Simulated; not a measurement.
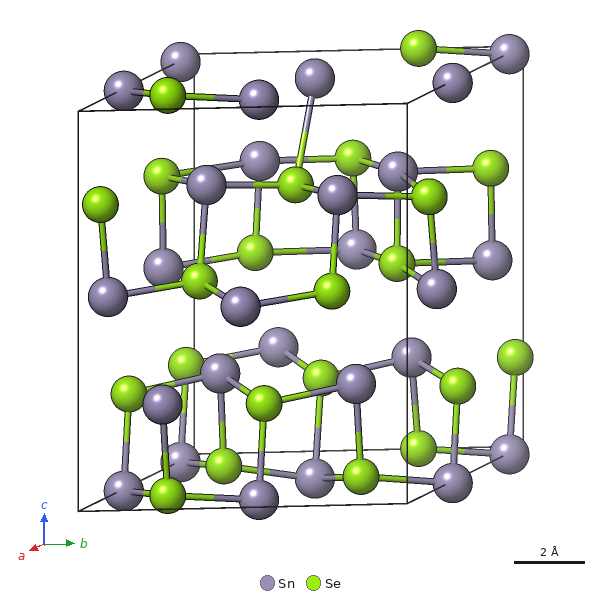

View slightly off an axis, drawn as a ball-and-stick model. Lines trace the edges of the supercell. The host is SnSe, in a cell of 32 sites, and the cell carries a charge of -3.

Question: What imperfection does the supercell contain?

Answer: A tin vacancy. Around the empty site lie three Se at about 2.9 to 3.0 Å.

Calculation details: DFT PBE, scalar-relativistic, plane waves, PAW; wavefunction cutoff 420 eV, the zone sampled with 2×2×2 points, Gaussian smearing of 0.01 eV, collinear spins.

Question: Does the calculation give a net moment?

Answer: Yes, a net moment of 0.2 μB per cell in this solution, though bands are partly filled on the k-mesh, so it needn't be a moment of the defect.

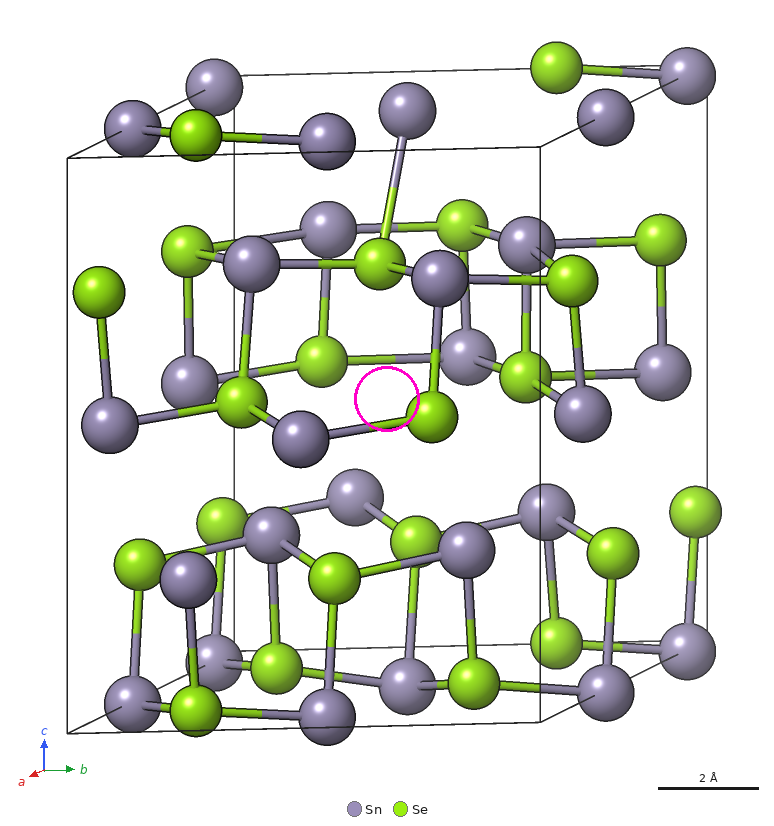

The same cell with a ring at the defect's site.

The atoms were relaxed in the host's cell with DFT PBE, scalar-relativistic, plane waves, PAW.

The PBE relaxation behind this (31 atoms in its input) took 2.2 min (wall time) on 4 threads of Intel Xeon 6975P-C (Granite Rapids), with a peak memory of 5.7 GiB. The machine was shared with other jobs. The program was a development build.
